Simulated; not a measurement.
# The cluster TiS2+ (doublet): single points with varied inputs

How do the results and run time of the cluster TiS2+ (doublet) respond when the settings are drawn wide?

Program: an electronic-structure code, Gaussian basis. Level of theory: the settings change from run to run. These are calculated values, not measurements.

**1. The molecule**

The structure was relaxed beforehand with PBE0-D4 in a triple-zeta def2 set.

3 atoms, charge 1, spin multiplicity 2.

Atoms are counted from 1 here; the program's logs count them from 0.

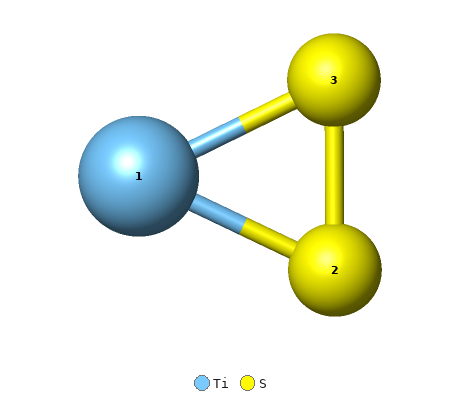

The structure; titanium blue, sulfur yellow; atoms are numbered from 1 in the order of the file.

Coordinates:

| atom | x (Å) | y (Å) | z (Å) |
| --- | --- | --- | --- |
| Ti1 | -1.3621 | 0.1861 | -0.0051 |
| S2 | 0.5492 | -1.0640 | -0.1946 |
| S3 | 0.8130 | 0.8779 | 0.1997 |

**2. B3LYP5/def2-SVP**

Options: density fitting with def2-universal-jkfit.

The input, in.yaml:

```yaml
crystal:
  periodic: [false, false, false]
  atoms:
    - {symbol: Ti, position_ang: [-1.362150, 0.186089, -0.005083]}
    - {symbol: S, position_ang: [0.549175, -1.063969, -0.194583]}
    - {symbol: S, position_ang: [0.812985, 0.877880, 0.199666]}
basis:
  gaussian: {orbitals: def2-SVP, fitting: {mean_field: def2-universal-jkfit}}
total_charge: 1
magnetization: {spin_polarized: true, initial_magnetization: 1}
hamiltonian: {xc: {name: B3LYP5}}
```

The run is started by

```console
$ dft run in.yaml --threads 4 --pin off --events-out ev --progress --plain --max-ram 3916MiB
```

Log:

```text
Functional definition: B3LYP5
  name "B3LYP5"
  cite "Stephens, Devlin, Chabalowski & Frisch, J. Phys. Chem. 98, 11623 (1994) doi:10.1021/j100096a001"
  cite "Becke, Phys. Rev. A 38, 3098 (1988) doi:10.1103/PhysRevA.38.3098"
  cite "Lee, Yang & Parr, Phys. Rev. B 37, 785 (1988) doi:10.1103/PhysRevB.37.785"
  cite "Vosko, Wilk & Nusair, Can. J. Phys. 58, 1200 (1980) doi:10.1139/p80-159"
  parameter a0 = 0.2
  parameter ax = 0.72
  parameter ac = 0.81
  exchange = (1 - a0 - ax)*slater_x + ax*b88_x + a0*exact_x
  correlation = (1 - ac)*vwn5_c + ac*lyp_c
520 factors; integrals over basis functions are off by at most 2.2e-1 eV
mean field evaluation 1: about -44757.7788 eV, gradient 3.2e1 eV
mean field evaluation 2: about -44377.1100 eV, gradient 2.7e2 eV
mean field evaluation 4: about -44759.3292 eV, gradient 3.1e1 eV
mean field evaluation 8: about -44764.2266 eV, gradient 1.4e0 eV
mean field evaluation 16: about -44764.6773 eV, gradient 1.3e-2 eV
mean field evaluation 32: about -44717.8926 eV, gradient 7.0e1 eV
mean field evaluation 64: about -44734.1080 eV, gradient 6.0e1 eV
mean field evaluation 96: about -44764.1156 eV, gradient 2.3e0 eV
mean field evaluation 128: about -44764.6726 eV, gradient 1.2e-1 eV
mean field evaluation 160: about -44764.6757 eV, gradient 8.6e-2 eV
mean field evaluation 192: about -44764.6366 eV, gradient 1.2e0 eV
mean field evaluation 224: about -44764.5154 eV, gradient 3.2e0 eV
mean field -44764.67728985 eV, -1645.0715478140 hartree, gradient 6.0e-6 eV, S^2 1.364600; 12 other end points of the search recorded, 0 dependent functions left out
reference -44764.67756168 eV, -1645.0715578034 hartree; 27, 26 occupied and 40, 41 virtual orbitals, 520 factors
Total energy: -44764.67756168 eV, -1645.0715578034 hartree
```

It took 10 s on 4 threads of Intel Xeon Platinum 8375C at 2.90GHz, shared host.

⟨S²⟩ 1.365. The spin excess of 0.61 shows a contaminated determinant.

**3. rPW86-PBE/def2-mTZVPP**

Options: multiplicity 4, restricted open-shell orbitals, D3(BJ) with three-body dispersion, relativity set to none.

The input, in.yaml:

```yaml
crystal:
  periodic: [false, false, false]
  atoms:
    - {symbol: Ti, position_ang: [-1.362150, 0.186089, -0.005083]}
    - {symbol: S, position_ang: [0.549175, -1.063969, -0.194583]}
    - {symbol: S, position_ang: [0.812985, 0.877880, 0.199666]}
basis:
  gaussian: {orbitals: def2-mTZVPP}
total_charge: 1
magnetization: {spin_polarized: false, initial_magnetization: 3}
hamiltonian: {xc: {name: rPW86-PBE}, dispersion: d3bjatm, pseudopotentials: {relativity: none}}
scf: {omitted_lower_state_checks: [starts]}
```

Launched as before.

Log:

```text
Functional definition: rPW86-PBE
  name "rPW86-PBE"
  cite "Murray, Lee & Langreth, J. Chem. Theory Comput. 5, 2754 (2009) doi:10.1021/ct900365q"
  cite "Perdew, Burke & Ernzerhof, Phys. Rev. Lett. 77, 3865 (1996) doi:10.1103/PhysRevLett.77.3865"
  parent pbe
  exchange = rpw86_x
  correlation = pbe_c
these checks for a lower state are left out or cut short: starts
838 factors; their error is unknown
mean field evaluation 1: about -44806.0483 eV, gradient 5.1e1 eV
mean field evaluation 2: about -44775.2753 eV, gradient 1.1e2 eV
mean field evaluation 4: about -44788.4772 eV, gradient 9.6e1 eV
mean field evaluation 8: about -44812.6424 eV, gradient 4.7e-1 eV
mean field evaluation 16: about -44812.8216 eV, gradient 4.3e-1 eV
mean field evaluation 32: about -44812.8285 eV, gradient 2.5e-5 eV
mean field -44812.82851381 eV, -1646.8410726565 hartree, gradient 4.8e-7 eV, S^2 3.750000; 0 other end points of the search recorded, 0 dependent functions left out
reference -44812.82862228 eV, -1646.8410766426 hartree; 28, 25 occupied and 59, 62 virtual orbitals, 838 factors
Total energy: -44812.92746793 eV, -1646.8447091534 hartree
Checks for a lower state left out: starts
```

Wall time 4.2 s (4 threads of Intel Xeon Platinum 8375C at 2.90GHz, shared host).

**4. SVWN5/pcseg-2**

Options: multiplicity 4.

The input, in.yaml:

```yaml
crystal:
  periodic: [false, false, false]
  atoms:
    - {symbol: Ti, position_ang: [-1.362150, 0.186089, -0.005083]}
    - {symbol: S, position_ang: [0.549175, -1.063969, -0.194583]}
    - {symbol: S, position_ang: [0.812985, 0.877880, 0.199666]}
basis:
  gaussian: {orbitals: pcseg-2}
total_charge: 1
magnetization: {spin_polarized: true, initial_magnetization: 3}
hamiltonian: {xc: {name: SVWN5}}
scf: {omitted_lower_state_checks: [starts]}
output: {forces: true}
```

Same command.

Log, cut to the lines that bear on the results:

```text
Functional definition: SVWN5
  name "SVWN5"
  cite "Dirac, Proc. Camb. Phil. Soc. 26, 376 (1930) doi:10.1017/S0305004100016108"
  cite "Slater, Phys. Rev. 81, 385 (1951) doi:10.1103/PhysRev.81.385"
  cite "Vosko, Wilk & Nusair, Can. J. Phys. 58, 1200 (1980) doi:10.1139/p80-159"
[...]
937 factors; their error is unknown
[...]
mean field -44651.07149276 eV, -1640.8966117756 hartree, gradient 5.5e-6 eV, S^2 3.756959; 0 other end points of the search recorded, 0 dependent functions left out
[...]
reference -44651.07153012 eV, -1640.8966131486 hartree; 28, 25 occupied and 96, 99 virtual orbitals, 937 factors
Total energy: -44651.07153012 eV, -1640.8966131486 hartree
Atom 0 at    -1.362150     0.186089    -0.005083 Å, force    -0.379868     0.051895    -0.001418 eV/Å
Atom 1 at     0.549175    -1.063969    -0.194583 Å, force     0.248894     0.408042     0.088821 eV/Å
Atom 2 at     0.812985     0.877880     0.199666 Å, force     0.130974    -0.459937    -0.087403 eV/Å
Dipole moment:    -1.103564     0.150762    -0.004118 e Å
Checks for a lower state left out: starts
```

Run time: 2 s. Hardware: 4 threads of Intel Xeon Platinum 8375C at 2.90GHz, shared host.

Largest force 0.486 eV/Å, ⟨S²⟩ 3.757.

**5. The runs in one table**

```csv
level,charge,multiplicity,geometry,functions,energy (eV),time
B3LYP5/def2-SVP,1,2,relaxed,67,-44764.678,10 s
rPW86-PBE/def2-mTZVPP,1,4,relaxed,87,-44812.927,4.2 s
SVWN5/pcseg-2,1,4,relaxed,124,-44651.072,2 s
```

**6. Results**

| quantity | value |
| --- | --- |
| runs | 3 |
| quickest | SVWN5/pcseg-2, 2 s |
| slowest | B3LYP5/def2-SVP, 10 s |

The runs differ in state or geometry as well as level, so their energies can't be set against each other. B3LYP5/def2-SVP took 5 times as long as SVWN5/pcseg-2. The jobs differ in tasks and options as well as level.
